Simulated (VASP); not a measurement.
# A vacancy on the Cd site in a supercell of KCdCO3F, part 4 of 7

Wanted: what a vacancy on the Cd site costs in KCdCO3F and how the lattice relaxes round it. The start is a cell from a database of measured crystal structures.

VASP 6.6.1, plane waves and PAW; the level of theory is named at each step.

So far. Step 2 (The host at zero pressure): The run ended after 13 ionic steps, 0.171 eV below its first step, once forces and stress met EDIFFG = -0.02.

### Step 4. The perfect supercell

This step: SCAN; plane waves and PAW (Cd, K_pv, F, O, C) (VASP 6.6.1).

System of this step: KCdCO3F. The structure is hexagonal, space group P-6m2 (No. 187). The conventional cell has a = 5.040 Å, b = 5.040 Å, c = 4.440 Å, α = 90.00°, β = 90.00°, γ = 120.00°. Nearest to Cd lie 2 F at 2.22 Å and 6 O at 2.53 Å. Nearest to K lie 6 O at 2.75 Å and 3 F at 2.91 Å. Nearest to F lie 2 Cd at 2.22 Å and 3 K at 2.91 Å. Nearest to O lie 1 C at 1.28 Å and 2 Cd at 2.53 Å and 2 K at 2.75 Å. O has 1 C at 1.28 Å and 2 Cd at 2.53 Å and 2 K at 2.75 Å nearest. Nearest to C lie 3 O at 1.28 Å. Farther neighbours and most contacts between anions are not listed.

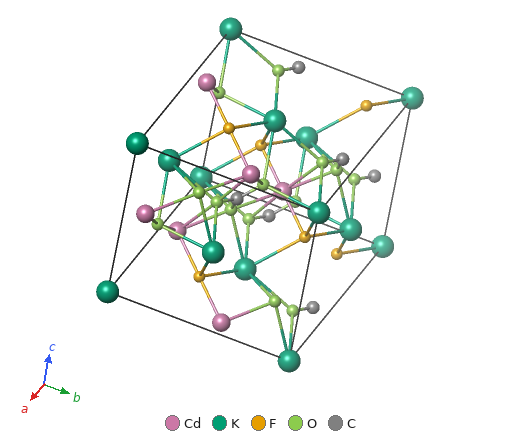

The cell of this step (cadmium pink, potassium teal, fluorine orange, oxygen green, carbon grey). Bonds to atoms that aren't drawn are left out. Some periodic images of atoms are drawn too.

The same cell, mesh and cutoff without the defect give the energy to subtract and, in a gapped host, the band edges to count from, so that most errors cancel.

INCAR reads:

```
SYSTEM = KCdCO3F
PREC = Normal
ENCUT = 400
EDIFF = 1E-05
NELM = 120
ISMEAR = 0
SIGMA = 0.05
LREAL = Auto
ALGO = Normal
METAGGA = SCAN
LASPH = .TRUE.
NBANDS = 116
LORBIT = 11
LWAVE = .FALSE.
LCHARG = .FALSE.
KPAR = 4
```

POSCAR reads:

```
KCdCO3F
1.0
   -7.5604769436      4.3650433986      4.4404924987
    7.5604769436     -4.3650433986      4.4404924987
    2.5201589812      4.3650433986     -4.4404924987
Cd K F O C
4 4 4 12 4
Direct
    0.4166666666      0.5833333334      0.5000000000
    0.9166666666      0.0833333334      0.5000000000
    0.9166666666      0.5833333334      0.0000000000
    0.4166666666      0.0833333333      0.0000000000
    0.0000000000      0.0000000000      0.0000000000
    0.5000000000      0.5000000000      0.0000000000
    0.5000000000      0.0000000000      0.5000000000
    0.0000000000      0.5000000000      0.5000000000
    0.1666666667      0.3333333334      0.5000000000
    0.6666666667      0.8333333334      0.5000000000
    0.6666666667      0.3333333334      0.0000000000
    0.1666666667      0.8333333334      0.0000000000
    0.6568912110      0.5637824222      0.7206736332
    0.1568912111      0.0637824222      0.7206736332
    0.1568912110      0.5637824222      0.2206736332
    0.6568912110      0.0637824221      0.2206736332
    0.6568912111      0.3431087890      0.5000000000
    0.1568912110      0.8431087890      0.5000000000
    0.1568912111      0.3431087890      0.0000000000
    0.6568912110      0.8431087890      0.0000000000
    0.4362175778      0.3431087889      0.2793263668
    0.9362175778      0.8431087890      0.2793263668
    0.9362175779      0.3431087890      0.7793263668
    0.4362175778      0.8431087890      0.7793263668
    0.5833333334      0.4166666666      0.5000000000
    0.0833333334      0.9166666666      0.5000000000
    0.0833333334      0.4166666667      0.0000000000
    0.5833333333      0.9166666666      0.0000000000
```

KPOINTS reads:

```
Automatic mesh
0
Gamma
2 2 2
0 0 0
```

The projector-augmented-wave data sets are Cd, K_pv, F, O and C (PBE family, release 64).

Run with:

```bash
> mpirun -np 4 vasp_std
```

Output:

```text
[banner, memory and clock lines left out]
running    4 mpi-ranks, on    1 nodes
 distrk:  each k-point on    1 cores,    4 groups
 distr:  one band on    1 cores,    1 groups

 POSCAR found type information on POSCAR CdK F O C
 POSCAR found :  5 types and      28 ions
 [... a notice as in an earlier step ...]

 LDA part: xc-table for (None), standard interpolation
 POSCAR, INCAR and KPOINTS ok, starting setup
 FFT: planning ... GRIDC
 FFT: planning ... GRID_SOFT
 FFT: planning ... GRID
 WAVECAR not read
 entering main loop
       N       E                     dE             d eps       ncg     rms          rms(c)
DAV:   1     0.147533736298E+04    0.14753E+04   -0.85649E+04  1200   0.135E+03
DAV:   2    -0.233055420913E+03   -0.17084E+04   -0.16313E+04  1352   0.403E+02
DAV:   3    -0.407781992401E+03   -0.17473E+03   -0.17338E+03  1316   0.143E+02
DAV:   4    -0.411133383929E+03   -0.33514E+01   -0.33380E+01  1304   0.201E+01
DAV:   5    -0.411189962136E+03   -0.56578E-01   -0.56541E-01  1392   0.236E+00    0.265E+01
DAV:   6    -0.335353823931E+03    0.75836E+02   -0.48777E+01  1548   0.535E+01    0.202E+01
DAV:   7    -0.336803220334E+03   -0.14494E+01   -0.21266E+01  1296   0.147E+01    0.132E+01
DAV:   8    -0.337297542892E+03   -0.49432E+00   -0.28826E+00  1412   0.779E+00    0.499E+00
DAV:   9    -0.337151374845E+03    0.14617E+00   -0.10667E+00  1328   0.433E+00    0.743E-01
DAV:  10    -0.337167130846E+03   -0.15756E-01   -0.22604E-01  1288   0.159E+00    0.956E-01
DAV:  11    -0.337164954988E+03    0.21759E-02   -0.61930E-03  1264   0.317E-01    0.547E-01
DAV:  12    -0.337160119813E+03    0.48352E-02   -0.12911E-02  1208   0.399E-01    0.775E-02
DAV:  13    -0.337159298804E+03    0.82101E-03   -0.75644E-04  1248   0.109E-01    0.413E-02
DAV:  14    -0.337159348781E+03   -0.49976E-04   -0.36518E-05   976   0.224E-02    0.275E-02
DAV:  15    -0.337159529610E+03   -0.18083E-03   -0.53394E-05  1096   0.263E-02    0.502E-03
DAV:  16    -0.337159581562E+03   -0.51952E-04   -0.25108E-06   752   0.690E-03    0.498E-03
DAV:  17    -0.337159590228E+03   -0.86654E-05   -0.10791E-06   640   0.536E-03
   1 F= -.33715959E+03 E0= -.33715959E+03  d E =-.121796E-10
```

Elapsed: 2 min, on 4 MPI ranks of Intel Xeon 6975P-C (Granite Rapids), shared host; peak memory 1.5 GiB.

From OUTCAR (step 4):

```text
  LATTYP: Found a face centered orthorhombic cell.
 ALAT       =     8.8809849974
 B/A-ratio  =     1.1350808416
 C/A-ratio  =     1.9660176883

 Subroutine GETGRP returns: Found  4 space group operations
 (whereof  4 operations were pure point group operations)

The static configuration has the point symmetry C_2v.

 Found      5 irreducible k-points:

   k-points           NKPTS =      5   k-points in BZ     NKDIM =      5   number of bands    NBANDS=    116

   dimension x,y,z NGX =    48 NGY =   48 NGZ =   36
   dimension x,y,z NGXF=    96 NGYF=   96 NGZF=   72

   ENCUT  =  400.0 eV  29.40 Ry    5.42 a.u.  15.97 15.97 10.95*2*pi/ulx,y,z

   NELECT =     192.0000    total number of electrons

 E-fermi :  -0.8904

 k-point     1 :       0.0000    0.0000    0.0000
  band No.  band energies     occupation
    ...
     92      -2.4589      2.00000
     93      -1.2214      2.00000
     94      -1.2172      2.00000
     95      -1.2172      2.00000
     96      -1.1144      2.00000
     97       1.4081      0.00000
     98       3.7052      0.00000
     99       5.2595      0.00000
    100       5.2595      0.00000
    101       5.4006      0.00000
    ...

 k-point     2 :       0.5000   -0.0000    0.0000
  band No.  band energies     occupation
    ...
     92      -2.5550      2.00000
     93      -1.4147      2.00000
     94      -1.4147      2.00000
     95      -1.1932      2.00000
     96      -1.1932      2.00000
     97       3.1079      0.00000
     98       3.1079      0.00000
     99       4.1750      0.00000
    100       4.1750      0.00000
    101       5.3475      0.00000
    ...

  Total      -11.1078596    -11.2130497    -12.1104755     -0.0910972      0.0000000      0.0000000
  in kB      -45.5410809    -45.9723491    -49.6517025     -0.3734892      0.0000000      0.0000000
  external PRESSURE =     -47.0550441 kB  Pullay stress =       0.0000000 kB

  energy-cutoff  :      400.00
  volume of cell :      390.78
      direct lattice vectors                 reciprocal lattice vectors
    -7.560476944  4.365043399  4.440492499     0.000000000  0.114546398  0.112600123
     7.560476944 -4.365043399  4.440492499     0.099200091  0.057273199  0.112600123
     2.520158981  4.365043399 -4.440492499     0.099200091  0.171819598  0.000000000

 POSITION                                       TOTAL-FORCE (eV/Angst)
 -----------------------------------------------------------------------------------
      2.52016      1.45501      2.22025         0.009172     -0.005295      0.000000
     -5.04032      5.82006      2.22025         0.009172     -0.005295      0.000000
     -2.52016      1.45501      6.66074         0.009172     -0.005295      0.000000
     -2.52016      1.45501      2.22025         0.009172     -0.005295      0.000000
      0.00000      0.00000      0.00000         0.013466     -0.007775      0.000000
      0.00000      0.00000      4.44049         0.013466     -0.007775      0.000000
     -2.52016      4.36504      0.00000         0.013466     -0.007775      0.000000
      5.04032      0.00000      0.00000         0.013466     -0.007775      0.000000
      2.52016      1.45501      0.00000        -0.008184      0.004725      0.000000
      2.52016      1.45501      4.44049        -0.008184      0.004725      0.000000
     -2.52016      1.45501      4.44049        -0.008184      0.004725      0.000000
      5.04032     -2.91003      4.44049        -0.008184      0.004725      0.000000
      1.11227      3.55220      2.22025         0.014161      0.001747      0.000000
      1.11227      3.55220     -2.22025         0.014161      0.001747      0.000000
      3.63242     -0.81285      2.22025         0.014161      0.001747     -0.000000
     -3.92805      3.55220      2.22025         0.014161      0.001747     -0.000000
     -1.11227      3.55220      2.22025        -0.000281      0.000162      0.000000
      6.44821     -0.81285      2.22025        -0.000281      0.000162      0.000000
      1.40789     -0.81285      2.22025        -0.000281      0.000162     -0.000000
      1.40789     -0.81285      6.66074        -0.000281      0.000162      0.000000
      0.00000      1.62570      2.22025         0.005567     -0.013137      0.000000
      0.00000      1.62570      6.66074         0.005567     -0.013137      0.000000
     -2.52016      5.99074      2.22025         0.005567     -0.013137      0.000000
      5.04032      1.62570      2.22025         0.005567     -0.013137     -0.000000
     -0.00000      2.91003      2.22025        -0.033901      0.019573     -0.000000
      7.56048     -1.45501      2.22025        -0.033901      0.019573      0.000000
      2.52016     -1.45501      2.22025        -0.033901      0.019573      0.000000
      2.52016     -1.45501      6.66074        -0.033901      0.019573      0.000000
 -----------------------------------------------------------------------------------
    total drift:                               -0.296528      0.171199     -0.000004

  FREE ENERGIE OF THE ION-ELECTRON SYSTEM (eV)
  ---------------------------------------------------
  free  energy   TOTEN  =      -337.1595902276 eV

  energy  without entropy=     -337.1595902276  energy(sigma->0) =     -337.15959023

 total charge
# of ion       s       p       d       tot
------------------------------------------
    1        0.241   0.187   9.682  10.110
    2        0.241   0.187   9.682  10.110
    3        0.241   0.187   9.682  10.110
    4        0.241   0.187   9.682  10.110
    5        0.066   6.102   0.073   6.241
    6        0.066   6.102   0.073   6.241
    7        0.066   6.102   0.073   6.241
    8        0.066   6.102   0.073   6.241
    9        1.775   4.383   0.000   6.158
   10        1.775   4.383   0.000   6.158
   11        1.775   4.383   0.000   6.158
   12        1.775   4.383   0.000   6.158
   13        1.611   3.608   0.000   5.219
   14        1.611   3.608   0.000   5.219
   15        1.611   3.608   0.000   5.219
   16        1.611   3.608   0.000   5.219
   17        1.611   3.609   0.000   5.220
   18        1.611   3.609   0.000   5.220
   19        1.611   3.609   0.000   5.220
   20        1.611   3.609   0.000   5.220
   21        1.611   3.608   0.000   5.219
   22        1.611   3.608   0.000   5.219
   23        1.611   3.608   0.000   5.219
   24        1.611   3.608   0.000   5.219
   25        0.867   1.710   0.000   2.577
   26        0.867   1.710   0.000   2.577
   27        0.867   1.710   0.000   2.577
   28        0.867   1.710   0.000   2.577
--------------------------------------------------
tot         31.131  92.830  39.019 162.979

[... 6 further parts left out ...]
```

This step gave:

```
electronic cycles   : 17
electrons           : 192
free energy (TOTEN) : -337.1596 eV
Fermi energy        : -0.8904 eV
gap on the k-mesh   : 2.522 eV
```

No direct gap is given, since this cell folds other wave vectors onto the zone centre.

At this cutoff and mesh the cell shows a pressure of -4.7 GPa, where the relaxation had removed it: an error of the smaller basis, which host and defect cells share.

The perfect cell has a gap of 2.52 eV on this mesh, with its valence-band top at -1.114 eV, and charged states follow.

(Continued in part 5 of 7.)

[Lines on the potential files, build, host, timing and source positions are cut from VASP's logs without a mark.]

[Logs are printed without paths, hosts, clocks, repeated set-up lines and the standing remarks that a program may print on its own settings, such as how far it seeks lower states.]

[Hosts, paths, dates, database ids (printed as entryN), source tags and the programs' standing remarks are cut or masked in the printed files.]

[Runs that stopped without an error message from VASP are left out.]

[In band tables of VASP the shares of atoms and orbitals are scaled to a sum of 1 inside the atoms' spheres.]
